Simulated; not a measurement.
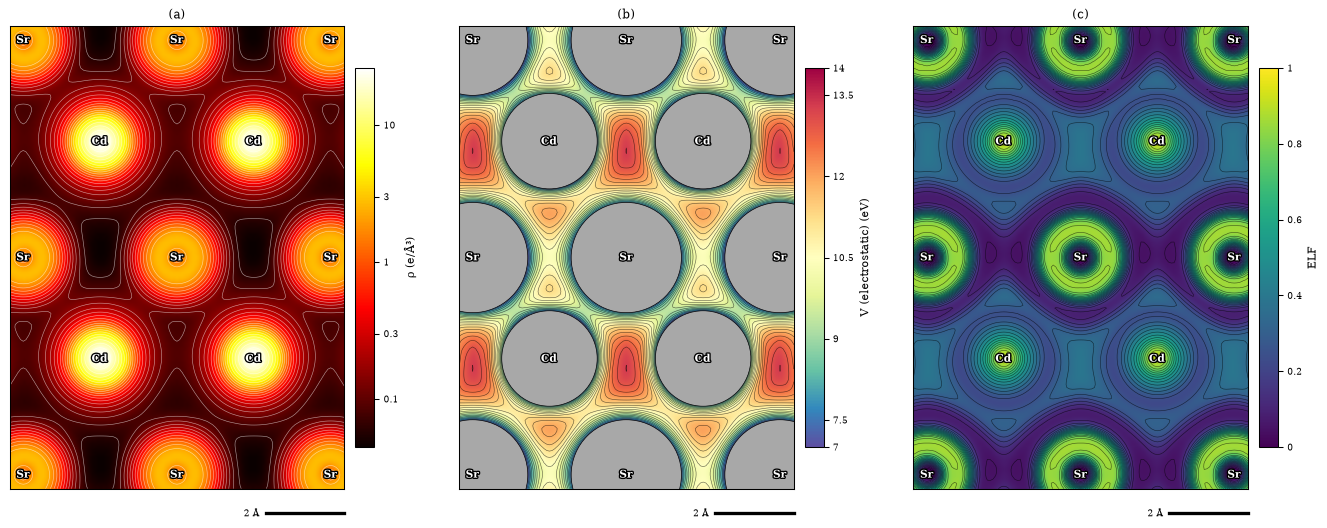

*SrCd. (a) valence pseudo-density; (b) electrostatic potential (local pseudopotential plus Hartree) felt by an electron; (c) ELF on the (101̄) plane of the conventional cell. Grey discs cover the atomic cores in the potential map.*

Space group Pm; not relaxed (largest force 0.5 eV/Å).

Level of theory: DFT LDA, scalar-relativistic, plane waves, PAW.

```xyz
2
Lattice="3.9030 0.0000 0.0000 0.0000 0.0000 -3.9030 0.0000 3.9030 0.0000" Properties=species:S:1:pos:R:3 pbc="T T T"
Sr    1.8475    1.8995   -1.9515
Cd    0.0811    0.0405    0.0000
```

**Interpret the plot.**

The section cuts through Sr and Cd sites. Sr–Cd (3.22 Å): the density is about 0.13 e/Å³ at the midpoint; the ELF is about 0.15 at the midpoint; no shared electron pair shows on this line. Sr–Cd (3.54 Å): ρ is about 0.08 e/Å³ halfway; the ELF is about 0.20 at the midpoint: no shared electron pair shows on this line. Between the atoms the lowest density in this plane is 0.04 e/Å³. The features right at Sr and Cd lie inside the PAW spheres, where the map follows smoothed inner orbitals and isn't to be read closely. Outside the cores the potential energy rises away from the atoms and is highest about 2.0 Å from the nearest atoms; its zero is arbitrary.

Timing: the LDA single point behind this (2 atoms in its input) needed 19 s of wall time on one thread of AMD EPYC 9R45 (Zen 5), with a peak memory of 0.79 GiB. The command was `dft run input.yaml --threads 1 --pin off --max-ram 2048MiB --backend cpu --events-out ev --progress --plain --runs-dir out`. The host was shared, so the time is rough. The program was a development build.
